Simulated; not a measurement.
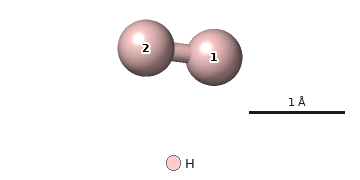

The structure as given in the input (ball-and-stick view, seen at a tilt; atoms are numbered from 1 in the order of the input). Bond lengths as drawn: H–H 0.75 Å.

## H₂: geometry relaxation

The run: geometry relaxation of H₂. Method and program: RKS PBE0-D4/def2-TZVP.

Figures and captions count atoms from 1; the log counts them from 0 in places.

**Log**
```
Functional definition: PBE0
  name "PBE0"
  cite "Adamo & Barone, J. Chem. Phys. 110, 6158 (1999) doi:10.1063/1.478522"
  cite "Perdew, Burke & Ernzerhof, Phys. Rev. Lett. 77, 3865 (1996) doi:10.1103/PhysRevLett.77.3865"
  parent pbe
  parameter a = 0.25
  parameter kappa = 0.804
  parameter beta = 0.06672455060314922
  exchange = (1 - a)*pbe_x(kappa = kappa, mu = beta*pi^2/3) + a*exact_x
  correlation = pbe_c(beta = beta)
88 factors; their error is unknown
mean field evaluation 1: about -31.7050 eV, gradient 5.0e0 eV
mean field evaluation 2: about -31.7886 eV, gradient 7.3e-1 eV
mean field evaluation 4: about -31.7885 eV, gradient 5.9e-2 eV
mean field evaluation 8: about -31.7885 eV, gradient 1.7e-5 eV
mean field -31.78846207 eV, -1.1682044340 hartree, gradient 1.7e-5 eV, S^2 0.000000; 0 other end points of the search recorded, 0 dependent functions left out
the calculation of the forces begins
reference -31.78847795 eV, -1.1682050177 hartree; 1, 1 occupied and 11, 11 virtual orbitals, 88 factors
relax step   1: F+E_penalty+E_count = -31.79006975 eV  Δ(F+E_penalty+E_count) = +0.000e0 eV  max|allowed force component| = 1.060e-1 eV/Å  Δτ_max = 0.0000 Å  (15 SCF iters, accepted)
these checks for a lower state are left out or cut short: starts, cluster_reference, orbital_swaps, neighbouring_geometries, increment
88 factors; their error is unknown
mean field evaluation 16: about -31.7887 eV, gradient 8.2e-6 eV
mean field -31.78865266 eV, -1.1682114383 hartree, gradient 8.2e-6 eV, S^2 0.000000; 0 other end points of the search recorded, 0 dependent functions left out
the calculation of the forces begins
reference -31.78866853 eV, -1.1682120212 hartree; 1, 1 occupied and 11, 11 virtual orbitals, 88 factors
relax step   2: F+E_penalty+E_count = -31.79025922 eV  Δ(F+E_penalty+E_count) = -1.895e-4 eV  max|allowed force component| = 2.108e-3 eV/Å  Δτ_max = 0.0016 Å  (18 SCF iters, accepted)
88 factors; their error is unknown
mean field -31.78865266 eV, -1.1682114383 hartree, gradient 8.1e-6 eV, S^2 0.000000; 1 other end points of the search recorded, 0 dependent functions left out
the calculation of the forces begins
reference -31.78866853 eV, -1.1682120212 hartree; 1, 1 occupied and 11, 11 virtual orbitals, 88 factors
Total energy: -31.79027509 eV, -1.1682710612 hartree
Atom 0 at    -2.833903    -1.419187     0.114599 Å, force     0.000862     0.002108    -0.000394 eV/Å
Atom 1 at    -2.555567    -0.738633    -0.012532 Å, force    -0.000862    -0.002108     0.000394 eV/Å
Dipole moment:    -0.000000    -0.000000     0.000000 e Å
```

**Trajectory as extended XYZ (Å, eV, eV/Å), 2 frames, from step=1 to step=2**
```
2
Properties=species:S:1:pos:R:3:forces:R:3 step=1 energy=-31.79007
H    -2.8345   -1.4206    0.1149    0.0433   0.1060  -0.0198
H    -2.5550   -0.7372   -0.0128   -0.0433  -0.1060   0.0198
2
Properties=species:S:1:pos:R:3:forces:R:3 step=2 energy=-31.79026
H    -2.8339   -1.4192    0.1146    0.0009   0.0021  -0.0004
H    -2.5556   -0.7386   -0.0125   -0.0009  -0.0021   0.0004
```

The run was set up as follows.

**Input**
```yaml
crystal:
  periodic: [false, false, false]
  atoms:
    - {symbol: H, position_ang: [-2.834497, -1.420640, 0.114871]}
    - {symbol: H, position_ang: [-2.554973, -0.737180, -0.012804]}
basis:
  gaussian: {orbitals: def2-TZVP}
hamiltonian: {xc: pbe0, dispersion: d4}
relax: {f_tol: 0.005, max_steps: 200}
```

Launch command:
```bash
dft run in.yaml --threads 4 --pin off --events-out ev --progress --plain --max-ram 9574MiB
```

**Key numbers**

- outcome: converged
- total energy: −31.7903 eV
- mean-field energy: −31.7887 eV
- dispersion energy: −0.0016 eV
- SCF solution under orbital rotations: stable
- largest force (length of the vector) at the end: 0.002 eV/Å
- dipole moment: 0.00 D
- hardware: 4 threads of Intel Xeon, 31 GiB of memory available, shared host
- peak memory: 0.61 GiB

Timing: the PBE0-D4/def2-TZVP relaxation behind this (2 atoms in its input) took 0.1 s on 4 threads of Intel Xeon Platinum 8488C. The machine was shared, so the time is rough. The program was a development build.
